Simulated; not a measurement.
**Run report: InAs, single-point calculation**

The run: single-point calculation of InAs (P6₃mc, 48 atoms in the cell). Method and program: DFT PBE, scalar-relativistic, plane waves, PAW, no spin polarisation.

The structure derives from a Materials Project entry.

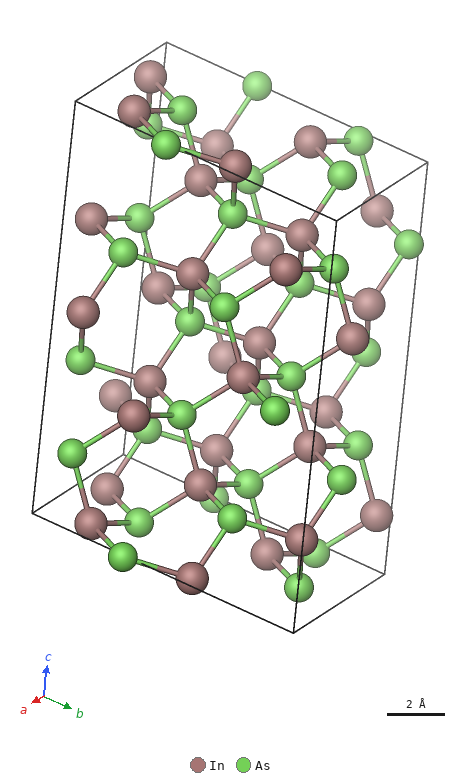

Fig. 1: The structure (ball-and-stick view of the cell of the calculation, seen slightly off an axis). An atom can appear more than once, as a periodic image. Near neighbours in the periodic cell (some may lie outside the picture): In has 4 As at 2.64 to 2.65 Å; As has 4 In at 2.64 to 2.65 Å.

**The input**
```yaml
crystal:
  lattice:
    - [-6.4671, 3.733782, 7.088786]
    - [6.4671, -3.733782, 7.088786]
    - [6.4671, 11.201345, -7.088785]
  atoms:
    - { symbol: In, position: [0.416961, 0.083627, 0.0] }
    - { symbol: In, position: [0.916961, 0.583627, 0.0] }
    - { symbol: In, position: [0.750294, 0.91696, 0.166667] }
    - { symbol: In, position: [0.250294, 0.41696, 0.166667] }
    - { symbol: In, position: [0.083628, 0.750294, 0.333333] }
    - { symbol: In, position: [0.583628, 0.250294, 0.333333] }
    - { symbol: In, position: [0.416961, 0.583627, 0.5] }
    - { symbol: In, position: [0.916961, 0.083627, 0.5] }
    - { symbol: In, position: [0.750294, 0.41696, 0.666667] }
    - { symbol: In, position: [0.250294, 0.91696, 0.666667] }
    - { symbol: In, position: [0.083628, 0.250294, 0.833333] }
    - { symbol: In, position: [0.583628, 0.750294, 0.833333] }
    - { symbol: In, position: [0.833627, 0.166961, 0.0] }
    - { symbol: In, position: [0.333627, 0.666961, 0.0] }
    - { symbol: In, position: [0.16696, 0.000294, 0.166667] }
    - { symbol: In, position: [0.66696, 0.500294, 0.166667] }
    - { symbol: In, position: [0.500294, 0.833628, 0.333333] }
    - { symbol: In, position: [0.000294, 0.333628, 0.333333] }
    - { symbol: In, position: [0.833627, 0.666961, 0.5] }
    - { symbol: In, position: [0.333627, 0.166961, 0.5] }
    - { symbol: In, position: [0.16696, 0.500294, 0.666667] }
    - { symbol: In, position: [0.66696, 0.000294, 0.666667] }
    - { symbol: In, position: [0.500294, 0.333628, 0.833333] }
    - { symbol: In, position: [0.000294, 0.833628, 0.833333] }
    - { symbol: As, position: [0.604123, 0.270789, 0.0] }
    - { symbol: As, position: [0.104123, 0.770789, 0.0] }
    - { symbol: As, position: [0.937456, 0.104122, 0.166667] }
    - { symbol: As, position: [0.437456, 0.604122, 0.166667] }
    - { symbol: As, position: [0.27079, 0.937456, 0.333333] }
    - { symbol: As, position: [0.77079, 0.437456, 0.333333] }
    - { symbol: As, position: [0.604123, 0.770789, 0.5] }
    - { symbol: As, position: [0.104123, 0.270789, 0.5] }
    - { symbol: As, position: [0.937456, 0.604122, 0.666667] }
    - { symbol: As, position: [0.437456, 0.104122, 0.666667] }
    - { symbol: As, position: [0.27079, 0.437456, 0.833333] }
    - { symbol: As, position: [0.77079, 0.937456, 0.833333] }
    - { symbol: As, position: [0.020789, 0.354123, 0.0] }
    - { symbol: As, position: [0.520789, 0.854123, 0.0] }
    - { symbol: As, position: [0.354122, 0.187456, 0.166667] }
    - { symbol: As, position: [0.854122, 0.687456, 0.166667] }
    - { symbol: As, position: [0.687456, 0.02079, 0.333333] }
    - { symbol: As, position: [0.187456, 0.52079, 0.333333] }
    - { symbol: As, position: [0.020789, 0.854123, 0.5] }
    - { symbol: As, position: [0.520789, 0.354123, 0.5] }
    - { symbol: As, position: [0.354122, 0.687456, 0.666667] }
    - { symbol: As, position: [0.854122, 0.187456, 0.666667] }
    - { symbol: As, position: [0.687456, 0.52079, 0.833333] }
    - { symbol: As, position: [0.187456, 0.02079, 0.833333] }
basis:
  ecutwfc: 420
  fft_grid_basis: typed
kpoints:
  mp_grid: { grid: [1, 1, 1] }
hamiltonian:
  xc: pbe
  pseudopotentials: { kind: paw }
scf:
  occupations: { method: gaussian, width: 0.05 }
output:
  forces: true
  stress: false
  eigenvalues: true
  bader: false
  write_density: true
  volumetric_format: npy
```

Launched with:
```bash
dft run input.yaml --threads 8 --pin off --max-ram 16384MiB --backend cpu --events-out ev --progress --plain --runs-dir out
```

**The program's output**
```
Warning: the atoms were moved onto the symmetric positions of the space group found under crystal.symmetry.tolerance 1.0e-5 (fractional; no operation is sought that the atoms, as they stand in a round, miss by more than twice it, and no atom is moved by as much as it), and the run uses the moved positions. Before a round's move an operation carried an atom to 1.66e-5 Å from where it should land, the largest such distance. Atom 2 (counting from 0) moved farthest, by 8.30e-6 Å; the longest move in fractions of the cell, of whichever atom, is 0.05 of the tolerance, in 1 round. To run the atoms as typed, lower crystal.symmetry.tolerance until the operations that they miss are no longer found, or set crystal.symmetry.detect: false (a key that needs symmetry detection or time reversal refuses this as the deck is read). The positions used, in the order of the run's atom list: position: [0.416961, 0.083627, 0.0]; position: [0.916961, 0.583627, 0.0]; position: [0.7502943333333334, 0.9169603333333334, 0.16666666666666666]; position: [0.25029433333333334, 0.4169603333333333, 0.16666666666666666]; position: [0.08362766666666666, 0.7502936666666666, 0.33333333333333337]; position: [0.5836276666666667, 0.2502936666666667, 0.33333333333333337]; position: [0.416961, 0.583627, 0.5]; position: [0.916961, 0.083627, 0.5]; position: [0.7502943333333334, 0.4169603333333333, 0.6666666666666666]; position: [0.25029433333333334, 0.9169603333333334, 0.6666666666666666]; position: [0.08362766666666666, 0.2502936666666667, 0.8333333333333334]; position: [0.5836276666666667, 0.7502936666666666, 0.8333333333333334]; position: [0.833627, 0.166961, 0.0]; position: [0.333627, 0.666961, 0.0]; position: [0.16696033333333335, 0.0002943333333333529, 0.16666666666666666]; position: [0.6669603333333334, 0.5002943333333333, 0.16666666666666666]; position: [0.5002936666666666, 0.8336276666666667, 0.33333333333333337]; position: [0.0002936666666667024, 0.33362766666666666, 0.33333333333333337]; position: [0.833627, 0.666961, 0.5]; position: [0.333627, 0.166961, 0.5]; position: [0.16696033333333335, 0.5002943333333333, 0.6666666666666666]; position: [0.6669603333333334, 0.0002943333333333529, 0.6666666666666666]; position: [0.5002936666666666, 0.33362766666666666, 0.8333333333333334]; position: [0.0002936666666667024, 0.8336276666666667, 0.8333333333333334]; position: [0.604123, 0.270789, 0.0]; position: [0.104123, 0.770789, 0.0]; position: [0.9374563333333333, 0.10412233333333332, 0.16666666666666666]; position: [0.43745633333333334, 0.6041223333333333, 0.16666666666666666]; position: [0.27078966666666665, 0.9374556666666667, 0.33333333333333337]; position: [0.7707896666666666, 0.43745566666666663, 0.33333333333333337]; position: [0.604123, 0.770789, 0.5]; position: [0.104123, 0.270789, 0.5]; position: [0.9374563333333333, 0.6041223333333333, 0.6666666666666666]; position: [0.43745633333333334, 0.10412233333333332, 0.6666666666666666]; position: [0.27078966666666665, 0.43745566666666663, 0.8333333333333334]; position: [0.7707896666666666, 0.9374556666666667, 0.8333333333333334]; position: [0.020789, 0.354123, 0.0]; position: [0.520789, 0.854123, 0.0]; position: [0.3541223333333333, 0.18745633333333334, 0.16666666666666666]; position: [0.8541223333333333, 0.6874563333333333, 0.16666666666666666]; position: [0.6874556666666667, 0.020789666666666637, 0.33333333333333337]; position: [0.18745566666666666, 0.5207896666666666, 0.33333333333333337]; position: [0.020789, 0.854123, 0.5]; position: [0.520789, 0.354123, 0.5]; position: [0.3541223333333333, 0.6874563333333333, 0.6666666666666666]; position: [0.8541223333333333, 0.18745633333333334, 0.6666666666666666]; position: [0.6874556666666667, 0.5207896666666666, 0.8333333333333334]; position: [0.18745566666666666, 0.020789666666666637, 0.8333333333333334]; The lattice was moved too: crystal.lattice keeps the space group found at crystal.symmetry.tolerance 1.0e-5 only nearly: the operation that it misses by the most changes a squared length by the fraction 1.60e-7. The run uses the lattice that is a stretch of the typed one, with no rotation, onto the one that keeps every operation to a double's rounding (on a very oblique basis the stretch itself rounds by more); the deck's lattice vector that moved farthest moved by 5.87e-7 Å. To run the lattice as typed, set crystal.symmetry.tolerance under 4.29e-8, the least fraction by which an operation that the lattice misses changes a squared length (the same key also sets how far an atom may lie from its image, so lowering it can lose operations that the atoms keep only within it), or set crystal.symmetry.detect: false, as for the atoms. crystal.lattice made exact, in Å and degrees: [[-6.467100096944079, 3.733781832087937, 7.088785999999996], [6.467099822911416, -3.733782306726417, 7.088785999999993], [6.467100016799598, 11.201345306726441, -7.088785499999994]]. Pasted over the deck's crystal.lattice, beside positions in fractional coordinates, it runs the same cell (given as lengths and angles, that cell in the form's own orientation, a rigid turn of the misfit's size from the one run here, for which a checkpoint.post_process_only pass over this run's state can be refused: where this run relaxes nothing, give such a pass this deck's own crystal.lattice, as typed; behind a relaxation, as crystal.lattice, the state's own cell, identity.cell in its checkpoint.json), and a matrix so pasted ends this notice, except on a very skew basis of the lattice, where the rounding of the pasted numbers themselves can read as a misfit: the cell is then moved again, and that move is told again. The lattice as run is in this notice's lattice.as_run_ang field (Run.prep()["deck_notices"] in Python, the deck_notice line of an events file, deck_notices of dft run --dry-run=json, or deck_notices in record.json in the deck's checkpoint.write directory).
Engine: dft, aarch64-unknown-linux-gnu
Pseudopotentials: kind: paw
Pseudopotential: In, paw, valence charge 13, recommended cutoff 420 eV (normal), In.paw
Pseudopotential: As, paw, valence charge 15, recommended cutoff 420 eV (normal), As.paw
Functional definition: PBE
  parameter kappa = 0.804
  parameter beta = 0.06672455060314922
  exchange = pbe_x(kappa = kappa, mu = beta*pi^2/3)
  correlation = pbe_c(beta = beta)
Crystal: 48 atoms, lattice volume = 1369.369 Å³
Basis set: ecut = 420 eV, 26801 PW (Γ), exchange–correlation on 144×144×200 points (8 copies of the dense FFT grid, shifted against one another)
Bands: 404, of which v1, the nominal top of the filled ones, is band 336 counted from 1 (335 counted from 0)
Symmetry: 48 space group operations
Space group: P63mc (ITA 186), of the structure as read, at distance tolerance 1.1e-4 Å
k-points: 1
Non-local potential: In, projectors of the file, l = 0: 2, l = 1: 2, l = 2: 2, l = 3: 2
Non-local potential: As, projectors of the file, l = 0: 2, l = 1: 2, l = 2: 3, l = 3: 1
PAW form: soft (Blöchl's): semilocal exchange-correlation on the pseudo side does not see the compensation charge
PAW one-centre angular grid: In, 590 points (default); XC on 64 Gauss nodes
PAW one-centre angular grid: As, 590 points (default); XC on 64 Gauss nodes
Initial density: superposition of atomic densities (neutral atoms: chi_scale 0, normalization atom), corrected by the library's trained network
Initial wavefunctions: pseudopotential atomic-orbital guess
Functional: x = pbe(κ = 0.804, μ = 0.2195149727645171), c = pbe(β = 0.06672455060314922)
SCF iter   1: F=—  HF=-250905.893422 eV  |F-HF|=—  |Δ(HF+E_count)|=         —  Δρ=3.29e-3  dr2=3.15e-1  ethr=1.77e-3  ⟨swp⟩=6.0  Hψ=1515  notcnv=0  defer=13
preconditioner: auto → LDOS  [insulator: Δε(μ)=0.643 eV  Ē_g=13.774 eV  σ=0.050 eV  W_gap=0.50  n_scr=316 (ndim 8)  ℏωp=20.9 eV  f_vac=0.106  D(μ)=45.65/eV (n_scr^D=330)  ε∞_Penn≈3.3  β→1.0]
SCF iter   2: F=—  HF=-250905.774629 eV  |F-HF|=—  |Δ(HF+E_count)|=   1.19e-1  Δρ=1.58e-3  dr2=3.13e-2  ethr=4.69e-5  ⟨swp⟩=2.0  Hψ=688  notcnv=0  defer=61
SCF iter   3: F=—  HF=-250905.783872 eV  |F-HF|=—  |Δ(HF+E_count)|=   9.24e-3  Δρ=9.46e-4  dr2=1.54e-2  ethr=4.66e-6  ⟨swp⟩=2.0  Hψ=560  notcnv=0  defer=61
SCF iter   4: F=—  HF=-250905.780210 eV  |F-HF|=—  |Δ(HF+E_count)|=   3.66e-3  Δρ=2.66e-4  dr2=1.46e-3  ethr=2.29e-6  ⟨swp⟩=2.0  Hψ=558  notcnv=0  defer=61
SCF iter   5: F=—  HF=-250905.779986 eV  |F-HF|=—  |Δ(HF+E_count)|=   2.24e-4  Δρ=9.14e-5  dr2=1.51e-4  ethr=2.18e-7  ⟨swp⟩=2.0  Hψ=560  notcnv=0  defer=61
SCF iter   6: F=—  HF=-250905.779833 eV  |F-HF|=—  |Δ(HF+E_count)|=   1.53e-4  Δρ=2.48e-5  dr2=8.95e-6  ethr=2.25e-8  ⟨swp⟩=2.0  Hψ=560  notcnv=0  defer=61
SCF iter   7: F=—  HF=-250905.780488 eV  |F-HF|=—  |Δ(HF+E_count)|=   6.55e-4  Δρ=5.44e-6  dr2=3.91e-7  ethr=1.33e-9  ⟨swp⟩=2.0  Hψ=560  notcnv=0  defer=61
SCF iter   8: F=-250905.780489 eV  HF=-250905.780489 eV  |F-HF|=3.42e-8  |Δ(HF+E_count)|=   1.32e-7  Δρ=1.47e-6  dr2=2.29e-8  ethr=1.49e-11  ⟨swp⟩=10.0  Hψ=1980  notcnv=0
SCF 1 converged in 8 iterations: F = -250905.780489 eV  dr2 = 2.29e-8
  greatest PAW one-centre occupation: 0.999 electrons in one spin orbital (limit 2), on the As atom at site 35 (counted from 0), in its partial waves of l = 2
SCF converged after 8 iterations
Free energy (F): -250905.780489 eV
Harris-Foulkes:  -250905.780489 eV  (|F-HF|=3.42e-8)
Internal energy: -250905.722146 eV  (E = F + TS)
E sigma→0 (E₀):  -250905.751317 eV
Entropy (-TS):   -0.058342 eV (-1.215 meV/atom)
Fermi energy:    7.453406 eV
--- Per-component energies (eV) ---
  E_band       = -7727.143516
  E_kinetic    = 8310.846203
  E_local      = -79767.292021  (includes V_loc(G=0)·N_el)
  E_nonlocal   = -7284.683667
  E_hartree    = 38507.395114
  E_xc         = -7067.556004
  E_vxc        = -4284.080073  (∫ρ·V_xc dr)
  E_paw        = -143765.746101  (= ΣΔE_a)
  E_vpaw       = -1716.721049  (= ΣTr[D̂ρ^β])
  E_aug_tail   = 0.000831  (compensation charges beyond the density's cutoff)
  E_ewald      = -59838.686500
  E_smearing   = -0.058342  (= −TS)
  E_closure    = 0.000000  (closes the sum)
  Σ components = -250905.780489   (vs F -250905.780489, Δ=0.00e0)
--- Forces (eV/Å), atoms counted from 1 ---
  atom   1  In    -0.07460755     0.04307469     0.08275522
  atom   2  In    -0.07460755     0.04307469     0.08275522
  atom   3  In    -0.07460755     0.04307469     0.08275522
  atom   4  In    -0.07460755     0.04307469     0.08275522
  atom   5  In    -0.07460755     0.04307469     0.08275522
  atom   6  In    -0.07460755     0.04307469     0.08275522
  atom   7  In    -0.07460755     0.04307469     0.08275522
  atom   8  In    -0.07460755     0.04307469     0.08275522
  atom   9  In    -0.07460755     0.04307469     0.08275522
  atom  10  In    -0.07460755     0.04307469     0.08275522
  atom  11  In    -0.07460755     0.04307469     0.08275522
  atom  12  In    -0.07460755     0.04307469     0.08275522
  atom  13  In     0.07460755    -0.04307469     0.08275522
  atom  14  In     0.07460755    -0.04307469     0.08275522
  atom  15  In     0.07460755    -0.04307469     0.08275522
  atom  16  In     0.07460755    -0.04307469     0.08275522
  atom  17  In     0.07460755    -0.04307469     0.08275522
  atom  18  In     0.07460755    -0.04307469     0.08275522
  atom  19  In     0.07460755    -0.04307469     0.08275522
  atom  20  In     0.07460755    -0.04307469     0.08275522
  atom  21  In     0.07460755    -0.04307469     0.08275522
  atom  22  In     0.07460755    -0.04307469     0.08275522
  atom  23  In     0.07460755    -0.04307469     0.08275522
  atom  24  In     0.07460755    -0.04307469     0.08275522
  atom  25  As    -0.07283231     0.04204976    -0.08274672
  atom  26  As    -0.07283231     0.04204976    -0.08274672
  atom  27  As    -0.07283231     0.04204976    -0.08274672
  atom  28  As    -0.07283231     0.04204976    -0.08274672
  atom  29  As    -0.07283231     0.04204976    -0.08274672
  atom  30  As    -0.07283231     0.04204976    -0.08274672
  atom  31  As    -0.07283231     0.04204976    -0.08274672
  atom  32  As    -0.07283231     0.04204976    -0.08274672
  atom  33  As    -0.07283231     0.04204976    -0.08274672
  atom  34  As    -0.07283231     0.04204976    -0.08274672
  atom  35  As    -0.07283231     0.04204976    -0.08274672
  atom  36  As    -0.07283231     0.04204976    -0.08274672
  atom  37  As     0.07283231    -0.04204975    -0.08274672
  atom  38  As     0.07283231    -0.04204975    -0.08274672
  atom  39  As     0.07283231    -0.04204975    -0.08274672
  atom  40  As     0.07283231    -0.04204975    -0.08274672
  atom  41  As     0.07283231    -0.04204975    -0.08274672
  atom  42  As     0.07283231    -0.04204975    -0.08274672
  atom  43  As     0.07283231    -0.04204975    -0.08274672
  atom  44  As     0.07283231    -0.04204975    -0.08274672
  atom  45  As     0.07283231    -0.04204975    -0.08274672
  atom  46  As     0.07283231    -0.04204975    -0.08274672
  atom  47  As     0.07283231    -0.04204975    -0.08274672
  atom  48  As     0.07283231    -0.04204975    -0.08274672
  max |Σ_I F_I| component: 2.04e-4 eV/Å
--- Band table (eV) ---
  k-point 0: bands = ["-27.5368", "-27.5368", "-27.5368", "-27.5368", "-27.5368", "-27.5368", "-27.5368", "-27.5368", "-27.5367", "-27.5367", ... 194 levels left out ..., "-6.7809", "-6.7809", "-6.7804", "-6.7804", "-6.7804", "-6.7804", "-6.7804", "-6.7804", "-6.7804", "-6.7804", "-6.7785", "-6.7785", "-6.7780", "-6.7780", "-6.7703", "-6.7703", "-6.7667", "-6.7667", "-6.7667", "-6.7667", "-6.7667", "-6.7667", "-6.7667", "-6.7667", "-6.7653", "-6.7611", "-6.7609", "-6.7607", "-6.7607",
      "-6.7606", "-6.7606", "-6.7606", "-6.7606", "-6.7581", "-6.7581", "-6.7502", "-4.2615", "-3.5886", "-3.5886", "-3.1229", "-3.1229", "-3.1229", "-3.1229", "-3.1229", "-3.1229", "-3.1229", "-3.1229", "-2.9138", "-2.8963", "-2.6491", "-2.6491", "-2.6491", "-2.6491", "-2.4983", "-2.4983", "-2.4964", "-2.4964", "-2.4940", "-2.4940", "-2.3675", "1.7165", "1.8065", "1.8065", "1.8065", "1.8065", "1.8291", "1.9560", "1.9560", "2.1368",
      "2.1368", "2.1424", "2.1424", "2.4869", "2.8328", "2.8328", "2.8328", "2.8328", "2.8328", "2.8328", "2.8328", "2.8328", "3.7704", "3.7704", "3.8913", "3.8913", "4.1200", "4.2716", "4.2716", "5.0092", "5.0092", "5.0118", "5.0118", "5.2039", "5.2039", "5.2121", "5.2207", "5.2207", "5.5866", "5.5986", "5.5986", "5.5986", "5.5986", "5.5986", "5.5986", "5.5986", "5.5986", "5.6672", "5.6672", "5.6672",
      "5.6672", "5.7519", "5.7519", "5.7519", "5.7519", "5.7519", "5.7519", "5.7519", "5.7519", "5.7573", "5.7573", "5.7573", "5.7573", "6.4493", "6.4568", "6.4568", "6.4599", "6.4658", "6.5426", "6.5426", "7.1206", "7.3758", "7.4476", "7.4580", "8.1374", "8.8597", "8.8597", "8.8597", "8.8597", "9.0935", "9.4949", "9.7712", "9.7712", "10.0454", "10.0454", "10.0748", "10.0748", "10.0748", "10.0748", "10.0748",
      "10.0748", "10.0748", "10.0748", "10.3278", "10.3278", "10.6104", "10.6104", "10.6104", "10.6104", "11.0339", "11.0339", "11.0855", "11.1834", "11.1834", "11.1834", "11.1834", "11.1834", "11.1835", "11.1835", "11.1835", "11.2259", "11.2300", "11.4008", "11.4008", "11.4769", "11.4769", "11.4783", "11.4783", "11.5135", "12.1043", "12.3797", "12.3797", "12.4354", "12.4354", "12.4354", "12.4354", "12.4354", "12.4354", "12.4354", "12.4354",
      "12.6600", "12.6600", "12.7477", "12.7501", "12.7627", "13.1062", "13.3444", "13.3444", "13.3474", "13.3474", "13.5029"]
```

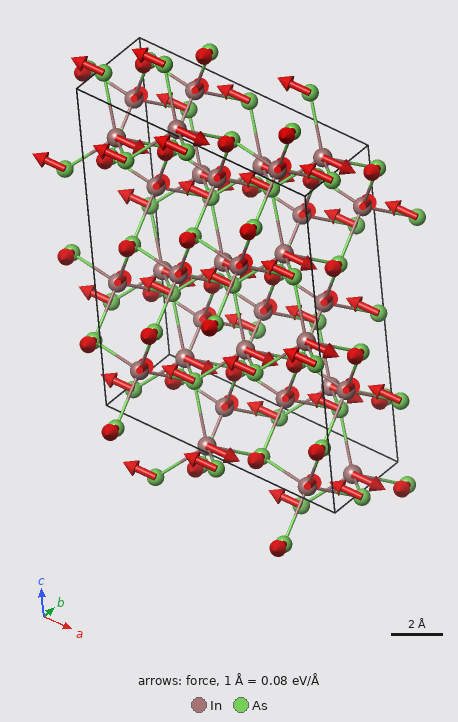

Fig. 2: Forces on the atoms as red arrows (ball-and-stick view of the cell of the calculation, seen slightly off an axis; bonded neighbours outside the cell are drawn too). The largest act on all 24 In atoms (0.12 eV/Å); all 24 As atoms (0.12 eV/Å). Atoms are counted from 1 in the order of the input and aren't labelled in the picture. 

**Summary**

```tsv
quantity	value
outcome	converged
space group (tolerance 0.01 Å)	P6₃mc (186)
electrons treated	672
free energy	−250905.7805 eV
Fermi energy	7.453 eV
gap on the k-point mesh	0.01 eV
largest force (length of the vector)	0.119 eV/Å
hardware	8 threads of Arm Neoverse V2, 24 GiB of memory available, shared host
wall time	8.3 s (CPU time 59 s)
peak memory	1.8 GiB
```

**Remarks**

The program warns: the structure was made exactly symmetric. The k-point mesh is coarse for a cell of this size, so the results may not be converged.
